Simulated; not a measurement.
## Scripting the levels of F_i (6-fold void) in NaAsF6

Aim: charge states, host run and transition levels of F_i (6-fold void) in NaAsF6 from one script on the program's Python interface. The model is a cell of 64 host atoms with 1 F put in.

Method: plane-wave PAW DFT, PBEsol; Python script: charge states of a defect supercell, host, and levels with image-charge correction and alignment.

## (1) Set-up

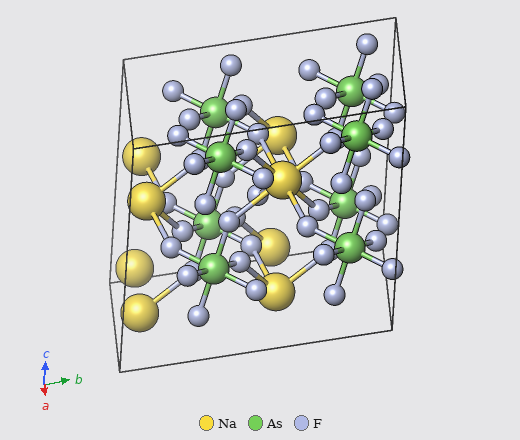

The starting structure, seen slightly off an axis (sodium yellow, arsenic green, fluorine light blue). Bonds to atoms that aren't drawn are left out.

The cell holds 65 atoms: 8 Na, 8 As and 49 F. Its edges and angles: a = 11.316 Å, b = 11.316 Å, c = 11.316 Å, α = 56.8°, β = 56.8°, γ = 56.8°. It derives from NaAsF6 (space group R-3). Nearest the centre at fractional (0.166, 0.166, 0.166): F65 at 0.00 Å, F7 at 2.16 Å, F6 at 2.16 Å, F8 at 2.16 Å, F13 at 2.34 Å, F19 at 2.34 Å, F36 at 2.34 Å, Na1 at 2.39 Å.

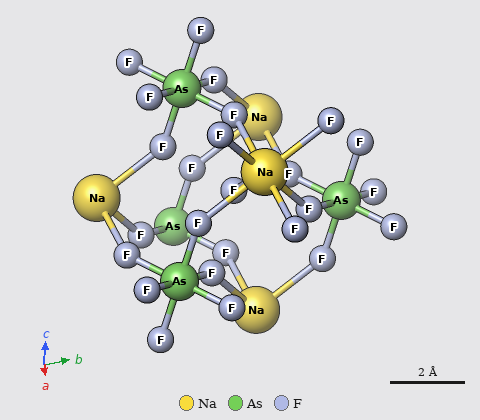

The atoms within 5 Å of the centre.

As a file:

```xyz
65
Lattice="5.3804 3.1064 9.4577 -5.3804 3.1064 9.4577 0.0000 -6.2128 9.4577" Properties=species:S:1:pos:R:3 pbc="T T T"
Na    0.0000    0.0000    7.0933
As    0.0000    0.0000    0.0000
F    -1.8469   -0.3999    8.4471
F     0.5771    1.7994    8.4471
F     1.2698   -1.3995    8.4471
F     1.8469    0.3999    5.7396
F    -0.5771   -1.7994    5.7396
F    -1.2698    1.3995    5.7396
Na    0.0000   -3.1064   11.8222
As    0.0000   -3.1064    4.7289
F    -1.8469   -3.5063   13.1759
F     0.5771   -1.3070   13.1759
F     1.2698   -4.5059   13.1759
F     1.8469   -2.7065   10.4684
F    -0.5771   -4.9058   10.4684
F    -1.2698   -1.7069   10.4684
Na   -2.6902    1.5532   11.8222
As   -2.6902    1.5532    4.7289
F    -4.5371    1.1533   13.1759
F    -2.1131    3.3526   13.1759
F    -1.4205    0.1537   13.1759
F    -0.8433    1.9531   10.4684
F    -3.2674   -0.2462   10.4684
F    -3.9600    2.9527   10.4684
Na   -2.6902   -1.5532   16.5510
As   -2.6902   -1.5532    9.4577
F    -4.5371   -1.9531   17.9048
F    -2.1131    0.2462   17.9048
F    -1.4205   -2.9527   17.9048
F    -0.8433   -1.1533   15.1973
F    -3.2674   -3.3526   15.1973
F    -3.9600   -0.1537   15.1973
Na    2.6902    1.5532   11.8222
As    2.6902    1.5532    4.7289
F     0.8433    1.1533   13.1759
F     3.2674    3.3526   13.1759
F     3.9600    0.1537   13.1759
F     4.5371    1.9531   10.4684
F     2.1131   -0.2462   10.4684
F     1.4205    2.9527   10.4684
Na    2.6902   -1.5532   16.5510
As    2.6902   -1.5532    9.4577
F     0.8433   -1.9531   17.9048
F     3.2674    0.2462   17.9048
F     3.9600   -2.9527   17.9048
F     4.5371   -1.1533   15.1973
F     2.1131   -3.3526   15.1973
F     1.4205   -0.1537   15.1973
Na    0.0000    3.1064   16.5510
As    0.0000    3.1064    9.4577
F    -1.8469    2.7065   17.9048
F     0.5771    4.9058   17.9048
F     1.2698    1.7069   17.9048
F     1.8469    3.5063   15.1973
F    -0.5771    1.3070   15.1973
F    -1.2698    4.5059   15.1973
Na    0.0000    0.0000   21.2799
As    0.0000    0.0000   14.1866
F    -1.8469   -0.3999   22.6337
F     0.5771    1.7994   22.6337
F     1.2698   -1.3995   22.6337
F     1.8469    0.3999   19.9262
F    -0.5771   -1.7994   19.9262
F    -1.2698    1.3995   19.9262
F     0.0000    0.0000    4.6987
```

Known beforehand: the electronic dielectric constant, 1.84, and the static one, (3.75, 3.75, 3.97), from a response run on this crystal (DFPT, PBEsol) at that run's own cell.

The cell's shortest repeat is 10.8 Å.

## (2) The script

The script is meant to run each charge state in one cell with one kind of occupations, so that the energies compare, and then the host's unit cell on the matching mesh, with a search for its band edges. The last call forms corrections, levels and formation energies from the saved runs.

File run.py:

```python
import dft as az
from dft.input_file.blocks import ChemicalPotentialInput, HostRunInput, PlaceLevelsInput

# F_i (6-fold void) in NaAsF6
STATES = [(-1, None), (0, 1), (1, None)]  # charge, total moment
EPSILON, STATIC = 1.84, (3.75, 3.75, 3.97)

host = az.Crystal.from_extxyz("host.extxyz")
defect = (
    host.supercell(2, 2, 2)
    .atom("F", (0.331206, 0.331206, 0.331206), symmetry=False)
)


def settings(calculation):
    return calculation.functional("pbesol").basis(420, xc_grid=2, grid_basis="typed")


runs = []
for charge, moment in STATES:
    name = f"q{charge:+d}_m{moment}.run"
    state = settings(defect.calculation()).kpoints(1, 1, 1, shift=(0.25, 0.25, 0.25)).occupations("fermi_dirac", width=0.005)
    state = state.charge(charge).scf(max_iterations=100)
    if moment is not None:
        state = state.spin("collinear", total=moment, lock="hard")
    state = state.charged_corrections(epsilon=EPSILON, static_epsilon=STATIC, defect_position=(0.165603, 0.165603, 0.165603)).forces()
    state = state.relax(force_tolerance=0.02, max_steps=80, displacement_amplitude=0.05, displacement_seed=1049)
    try:
        outcome = state.band_table().checkpoint(write=name).run(threads=4, pin="off", max_ram="7360MiB")
    except (az.NonConvergedError, az.RefusalError) as failure:
        print(f"{name}: {type(failure).__name__}: {str(failure)[:300]}")
        continue
    report = outcome.report
    runs.append(name)
    print(f"{name}: F = {report['free_energy_ev']:.4f} eV, moment {report['magnetization_mub']:.3f}, {report['n_iterations']} iterations in the last SCF")

bulk = settings(host.calculation()).kpoints(2, 2, 2, shift=(0.25, 0.25, 0.25), path=["VBM", "CBM"], intervals=1).occupations("fixed").scf(self_checks="high").forces()
bulk = bulk.relax(force_tolerance=0.02)
outcome = bulk.basis(precision="f64").checkpoint(write="host.run").run(threads=4, pin="off", max_ram="7360MiB")
print(f"bulk: F = {outcome.report['free_energy_ev']:.4f} eV, band edges {outcome.report['band_edges_ev']}")

potentials = {
    "F": ChemicalPotentialInput(energy=-797.64292, dataset="<sha256 of the dataset>"),  # F2 molecule
}
levels = az.place_levels(PlaceLevelsInput(host=HostRunInput(run="host.run"), states=runs, chemical_potentials=potentials))
for level in levels.record.defects[0].levels:
    print(f"({level.upper_charge:+d}/{level.lower_charge:+d}) at {level.above_valence_ev:.3f} eV above the valence edge")
print(levels)
```

File host.extxyz:

```
8
Lattice="2.6902202818849954 1.553199403925693 4.728871287883924 -2.6902202818849954 1.553199403925693 4.728871287883924 1.9887185633906325e-17 -3.106398807851386 4.728871287883924" Properties=species:S:1:pos:R:3 pbc="T T T"
Na       0.00000000       0.00000000       7.09330693
As       0.00000000       0.00000000       0.00000000
F       -1.84690737      -0.39988821       8.44706373
F        0.57714034       1.79941280       8.44706373
F        1.26976703      -1.39952460       8.44706373
F        1.84690737       0.39988821       5.73955014
F       -0.57714034      -1.79941280       5.73955014
F       -1.26976703       1.39952460       5.73955014
```

On the command line:

```
$ python run.py
```

Numbers of over 12 decimals in the logs are rounded to 6 here.

What it wrote:

```text
[... repeated set-up lines and file paths are left out, and long positions are rounded to six places ...]
q-1_mNone.run: F = -89547.5004 eV, moment 0.000, 2 iterations in the last SCF
q+0_m1.run: F = -89548.6444 eV, moment 1.000, 2 iterations in the last SCF
q+1_mNone.run: F = -89548.4034 eV, moment 0.000, 9 iterations in the last SCF
bulk: F = -11094.0153 eV, band edges [-1.116330, 4.552246]
(+1/+0) at 0.325 eV above the valence edge
(+0/-1) at 2.493 eV above the valence edge
(+1/0) 0.325 eV above the valence edge, 5.232 eV under the conduction edge
(0/-1) 2.493 eV above the valence edge, 3.064 eV under the conduction edge
formation energy of charge +1: +0.796 eV with the Fermi level at the valence edge
formation energy of charge 0: +1.121 eV with the Fermi level at the valence edge
formation energy of charge -1: +3.614 eV with the Fermi level at the valence edge
  edges by pbesol, gap 5.557 eV; the host is sampled to repeats of 10.76 Å
  the defect's cells are sampled to repeats of 10.76 Å, like sampling
  charge +1: -89547.8545 eV with its correction of +0.549 eV, at epsilon [3.75, 3.75, 3.97], aligned at sites: -0.0047 eV, mean over 23 atomic sites at or beyond 5.38 Å from the defect at [0.1656, 0.1656, 0.1656], with +0.000000 for the charge's moments and [...]
  charge 0: +0.000 eV for its dipole among its images, +0.010 omitted
  charge -1: -89547.2659 eV with its correction of +0.234 eV, at epsilon [3.75, 3.75, 3.97], aligned at sites: +0.3191 eV, mean over 22 atomic sites at or beyond 5.38 Å from the defect at [0.1656, 0.1656, 0.1656], with +0.000000 for the charge's moments and [...]
  of states[2] (q+1_mNone.run): how wide its charge is, is not read beside other atoms or cores, and a band state would take no correction. [...]
  of states[1] (q+0_m1.run): its displacements don't fall off away from the defect: farther atoms stand 0.102 Å off the host's places. [...]
  of states[0] (q-1_mNone.run): how wide its charge is, is not read beside other atoms or cores, and a band state would take no correction. [...]
```

Wall time 42 min (4 threads of Arm Neoverse V2, shared host); peak memory 0.49 GiB; 2.7 h of CPU time.

Formation energies (elemental references), with the Fermi level at the valence top and at the conduction bottom (gap 5.56 eV):

```tsv
charge	at valence top (eV)	at conduction bottom (eV)
+1	0.80	6.35
0	1.12	1.12
−1	3.61	-1.94
```

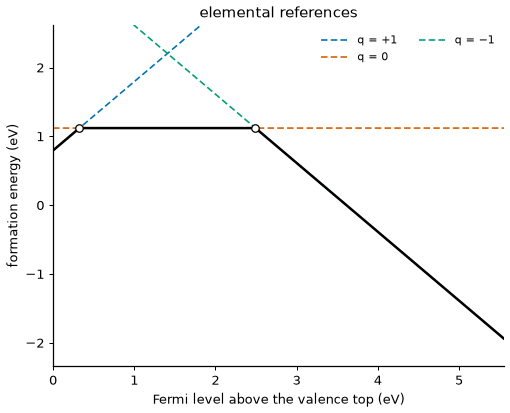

Formation energy against Fermi level; the thick line follows the lowest charge state and circles mark the transition levels.

Transition levels lie at 0.32 eV (+1/0) and 2.49 eV (0/−1) above the valence top. The formation energy turns negative for some Fermi levels (elemental references), which would push the Fermi level away from there.

## (3) Outcome

```yaml
gap_of_the_host: 5.56 eV
level_plus_1_over_0: 0.33 eV from the valence top
level_0_minus_1: 2.49 eV from the valence top
```

What this shows: Between neighbouring charges the script places (+1/0) at 0.33 and (0/−1) at 2.49 eV above the valence top, in a gap of 5.56 eV. The image-charge corrections reach 0.55 eV. It also warns that far atoms have moved. The edges that the host run prints, 5.67 eV apart, are those of its mesh; the gap comes from the search along the path. The program calls the alignment of potentials doubtful for this cell, and part of the corrections rests on it. Under elemental-reference conditions the lowest formation energy of the charges run is negative for Fermi levels from 3.61 to 5.56 eV. Only the listed charges were run, so further levels can't show. Keep in mind: one k-point off the zone centre stands for the whole zone; PBEsol makes the gap too small and tends to spread out bound carriers; where a gas molecule sets a chemical potential or the host's formation energy, its binding is uncorrected.

[Logs are printed without paths, hosts, clocks, repeated set-up lines and the standing remarks that a program may print on its own settings, such as how far it seeks lower states.]

[Hosts, paths, dates, database ids (printed as entryN), source tags and the programs' standing remarks are cut or masked in the printed files.]

[For some hosts the program warned that the k-mesh of the response run may be too coarse for force constants and the static dielectric constant; such warnings are not shown here.]
